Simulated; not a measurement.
# Sc on the Mg site in MgF₂: how the atoms around it move

Sc on the Mg site in MgF₂, a crystal with space group P4₂/mnm: neutral, in a supercell of 72 atoms whose total spin moment was set to 1 μB. The atoms were relaxed with PBEsol.

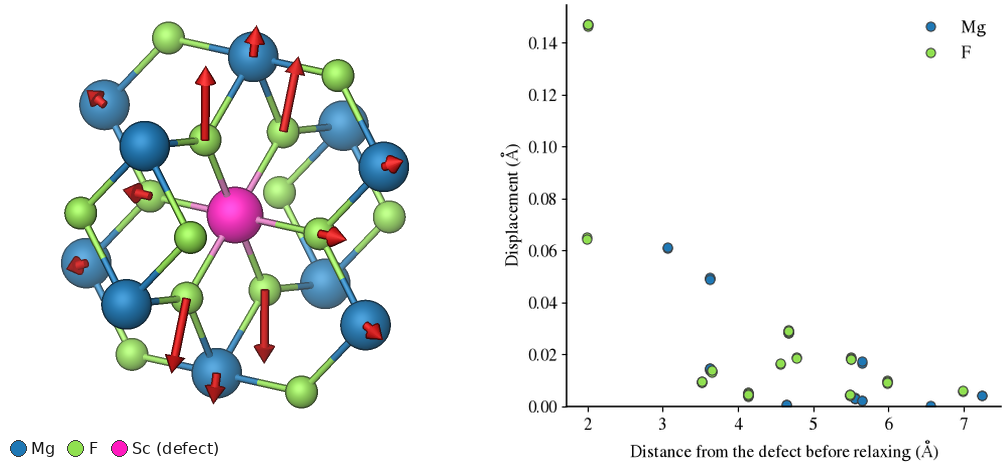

Left: the surroundings of the defect before relaxing, with arrows 10 times as long as the displacements. Right: how far each other atom moves.

The nearest neighbours of the Sc atom are six F. Their distance from it grows from 2.00 to 2.11 Å on average. They don't all do so alike: afterwards they lie between 2.06 and 2.13 Å away. The largest displacement of another atom is 0.15 Å; beyond 4.6 Å, half the shortest distance between a defect and its periodic image, no atom moves by more than 0.03 Å.

Cost of the run (relaxation of atoms, PBEsol, spin-polarised, Mg23ScF48, 72 atoms, k-mesh 1×1×1, cutoff 420 eV): 2.3 min of wall time on 4 threads of Arm Neoverse V1, shared host.
